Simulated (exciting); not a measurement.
# The Mg K absorption edge of MgO₂, electron and core hole interacting

MgO₂ (space group Pa3̄, No. 205); a = 4.829 Å. The absorbing Mg atom has six O at 2.07 Å as nearest neighbours. The all-electron program exciting solved the Bethe–Salpeter equation for the Mg K edge on LDA bands, with 38 empty bands on 3 × 3 × 3 k-points and a Lorentzian half width of 0.45 eV. The curves differ in how much of the interaction between the excited electron and the core hole they keep.

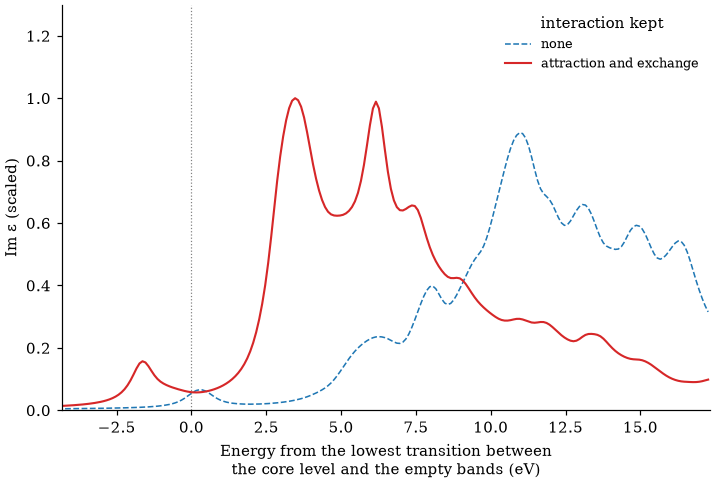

In the range drawn the curve without any interaction is highest at 11.0 eV, the one with the full interaction at 3.5 and 6.2 eV. Of the absorption drawn, the part below 3 eV rises from 2 to 13 %: the attraction between the electron and the hole moves weight down. The small maximum at −1.6 eV lies under the onset: there the electron is bound to the core hole. On 27 k-points such energies aren't converged. Small wiggles at higher energy come partly from the coarse mesh. The cell is a computed one, so distances may differ a little from measured ones.

Measured cost of this study's runs, whether or not they are used above (exciting, LDA, LAPW, MgO2, 12 atoms, k-mesh 3×3×3), on shared hosts:

| run | empty bands | hardware | runs | wall time |
| --- | --- | --- | --- | --- |
| SCF | – | 2 MPI ranks of Arm Neoverse V1 | 2 | 3.1 to 3.5 min each |
| core-level BSE | 38 | 2 MPI ranks of Arm Neoverse V1 | 1 | 44 min |
| independent-particle core spectrum, from stored matrix elements | 38 | 2 threads of Arm Neoverse V1 | 1 | 1.5 s |

Each time is that of one step. Some steps read the files of earlier runs, which need not all be listed here.
